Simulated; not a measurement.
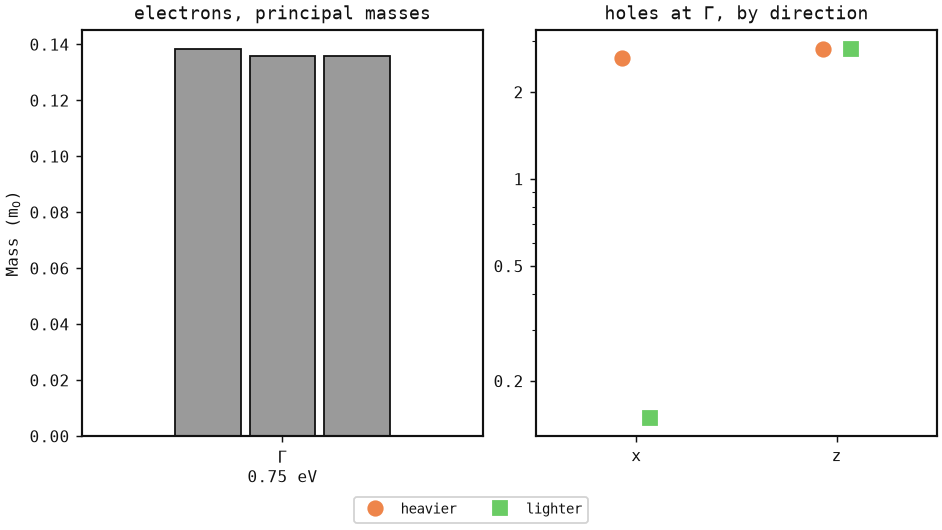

Effective masses at the band extrema of wurtzite ZnO, space group P6_3mc, 4 atoms in the cell (a = 3.249 Å, c = 5.206 Å (hexagonal axes)), in units of the free-electron mass, from finite differences of the levels. Left, the three principal masses of each conduction valley, with its energy above the valence top; right, the masses of the bands that meet at the valence top.

Computed with an electronic-structure code: LDA, all-electron LAPW, no spin polarisation, no spin-orbit coupling, 8×8×4 k mesh.

**What are the masses of the lowest valley?**

It lies at Γ, 0.75 eV above the valence top, and is isotropic within 3 % with m* = 0.137.

**How do the hole masses depend on direction?**

Along x (in the plane) 2.63 and 0.149; along z (along c) 2.83 and 2.83.

Not shown: a further valence band at Γ, 0.071 eV under the top. Spin-orbit coupling would mix bands so close.

LDA, GGA and most meta-GGA functionals understate gaps. Without spin-orbit coupling the bands that meet at the top aren't the heavy and light holes of experiment. An understated gap makes light masses too light.

Cost: the run behind this (4 atoms in its input) took 35 s on one thread of Arm Neoverse V1, with a peak memory of 0.36 GiB. The command was `dft run input.yaml --threads 1 --pin off --max-ram 3072MiB --backend cpu --events-out ev --progress --plain --runs-dir out`. The host was shared with other jobs. The program was a development build.
